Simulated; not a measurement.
## Run report: CH₄O, single-point calculation

CH₄O, computed with RKS SPW92 (LDA)/def2-SVP.

The geometry is one partner of a complex, in the basis of both. The input adds 4 ghost centres (basis functions without nuclei or electrons, not drawn) at the places of a partner molecule, so the energy is that in the basis of the pair. The geometry comes from this level: PBE0-D4/def2-TZVP.

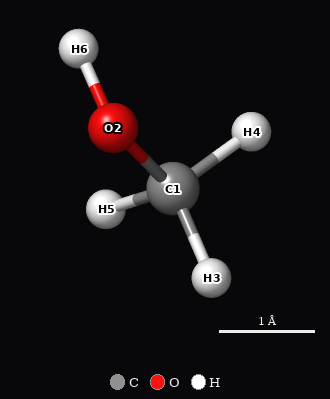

Fig. 1: The structure (ball-and-stick view, seen at a tilt; atoms are numbered from 1 in the order of the input).

Results in brief

```csv
quantity,value
outcome,converged
total energy,−3120.9058 eV
SCF solution under orbital rotations,stable
hardware,"4 threads of Arm Neoverse V2, 23 GiB of memory available, shared host"
peak memory,0.48 GiB
```

Input
```yaml
crystal:
  periodic: [false, false, false]
  atoms:
    - {symbol: C, position_ang: [0.505398, -0.067089, -1.412330]}
    - {symbol: O, position_ang: [-0.859985, 0.009057, -1.048162]}
    - {symbol: H, position_ang: [1.081564, -0.063563, -0.487335]}
    - {symbol: H, position_ang: [0.816431, 0.791153, -2.019477]}
    - {symbol: H, position_ang: [0.732889, -0.988864, -1.960559]}
    - {symbol: H, position_ang: [-1.391112, 0.009441, -1.846764]}
basis:
  gaussian:
    orbitals: def2-SVP
    ghost_atoms:
      - {symbol: C, position_ang: [-0.231870, 0.077909, 2.192014]}
      - {symbol: O, position_ang: [0.961300, 0.019751, 2.084496]}
      - {symbol: H, position_ang: [-0.897134, 0.082935, 1.309831]}
      - {symbol: H, position_ang: [-0.717380, 0.129269, 3.188387]}
hamiltonian: {xc: lda}
```

Command:
```bash
dft run in.yaml --threads 4 --pin off --events-out ev --progress --plain --max-ram 9574MiB
```

Output
```
Functional definition: SPW92
  name "SPW92"
  cite "Dirac, Proc. Camb. Phil. Soc. 26, 376 (1930) doi:10.1017/S0305004100016108"
  cite "Slater, Phys. Rev. 81, 385 (1951) doi:10.1103/PhysRev.81.385"
  cite "Perdew & Wang, Phys. Rev. B 45, 13244 (1992) doi:10.1103/PhysRevB.45.13244"
  exchange = slater_x
  correlation = pw_c
822 factors; their error is unknown
mean field evaluation 1: about -3115.2006 eV, gradient 5.1e1 eV
mean field evaluation 2: about -3106.1017 eV, gradient 8.5e1 eV
mean field evaluation 4: about -3120.8853 eV, gradient 4.3e0 eV
mean field evaluation 8: about -3120.9057 eV, gradient 2.2e-2 eV
mean field -3120.90573350 eV, -114.6911702801 hartree, gradient 7.6e-5 eV, S^2 0.000000; 0 other end points of the search recorded, 0 dependent functions left out
reference -3120.90576064 eV, -114.6911712778 hartree; 9, 9 occupied and 77, 77 virtual orbitals, 822 factors
Total energy: -3120.90576064 eV, -114.6911712778 hartree
```

The run behind this (6 atoms in its input) took 0.25 s of wall time on 4 threads of Arm Neoverse V2. The machine was shared, and the program was a development build.
